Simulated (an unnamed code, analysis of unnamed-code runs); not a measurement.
# Lu2MgS4 (hole on S): energy with the carrier kept on the first site against fraction of the hop, fitted and tested on a withheld row

System: Lu2MgS4 (hole on S), 8 Mg, 16 Lu and 32 S in the cell. Cell as run: a = 10.871, b = 10.871, c = 10.871 Å, angles 90.0, 90.0, 90.0°, 56 atoms. From the study “Lu2MgS4 (Fd-3m): a line between two S sites for an added hole”.

Method: energies of the points on the straight line between the two relaxed structures, PBEsol+U (S p 6.0 eV); PAW set soft_1 (analysis of the unnamed code runs 0.2.0). Settings shared by all rows: cutoff 420 eV, 1×1×1 k-mesh, smearing width 0.01 eV. The cell carries charge +1 in a uniform background. The top lies between computed points: the barrier is read where straight lines through the two branches cross, near a fraction of 0.50. A straight line need not be the lowest path, so the true barrier at this U can be lower, or higher if the ends can still break their symmetry. Keep in mind: sampling at the zone centre alone can move energies of charged and open-shell states by tenths of an eV or more in cells of this size; gap and trapping depend on the U chosen (S p 6.0 eV); spin–orbit coupling, which can matter with heavy atoms, is left out.

Atoms on the straight line between the two relaxed structures; the second site's minimum lies at 0.000 eV.

Computed values, one withheld:

```
fraction of the hop  energy with the carrier kept on the first site (eV)
                  0                                               0.0000
              0.125                                               0.0315
               0.25                                               0.1235
              0.375                                               0.2726
                0.5                                               0.4754
              0.625                                                    ?
```

Fit the rows given and predict the energy with the carrier kept on the first site at fraction of the hop = 0.625.

**Law.** A carrier kept on its first site sees a nearly harmonic surface as the atoms move towards the structure of the second site, so its energy rises as λ x² from the minimum, with a cubic term for anharmonicity. In symbols, E = c2 x² + c3 x³, with energy with the carrier kept on the first site in eV.

**Fit.** Least squares on 4 rows gives c2 = 2.05004 and c3 = -0.296948.

```
fraction of the hop  computed      fit  computed − fit
              0.125    0.0315  0.03145         0.00005
               0.25    0.1235  0.12349         0.00001
              0.375    0.2726  0.27263        -0.00003
                0.5    0.4754  0.47539         0.00001
```

Carried on to x = 1 the fit gives c2 + c3 = 1.75 eV, an estimate of the reorganisation energy beyond the rows computed; at x = 1/2 it gives 0.475 eV.

**Prediction.** At fraction of the hop = 0.625 the law predicts 0.72830 eV. The computed value is 0.7278 eV, 0.00050 below the prediction (0.1 % of it). The row lies beyond the fitted rows, so this is an extrapolation. The miss is 17 times the rms residual of the fit, 0.00003.

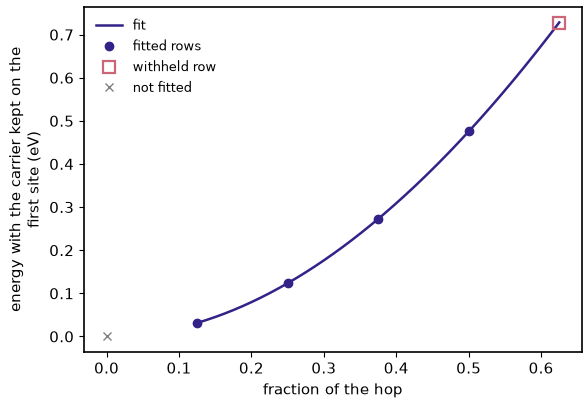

The rows, the fitted law and the withheld row.

Wall times in the study that this comes from, which may hold more runs than are used here (unnamed code, Lu2MgS4, 56 atoms, k-mesh 1×1×1, cutoff 420 eV), all on 4 threads of Arm Neoverse V2, shared host:

| run | level | charge | runs | wall time |
| --- | --- | --- | --- | --- |
| relaxation of atoms | PBEsol+U | 0 | 1 | 95 s |
| relaxation of atoms | PBEsol+U, spin-polarised | +1 | 2 | 9.1 to 9.6 min each |
| SCF, from a saved state | PBEsol+U, spin-polarised | +1 | 10 | 83 s to 2.7 min each |
| SCF | PBEsol+U, spin-polarised | +1 | 1 | 2.9 min |

Each time is that of one step. Some steps read the files of earlier runs, which need not all be listed here.

[Logs are printed without paths, hosts, clocks, repeated set-up lines and the standing remarks that a program may print on its own settings, such as how far it seeks lower states.]

[Hosts, paths, dates, database ids (printed as entryN), source tags and the programs' standing remarks are cut or masked in the printed files.]
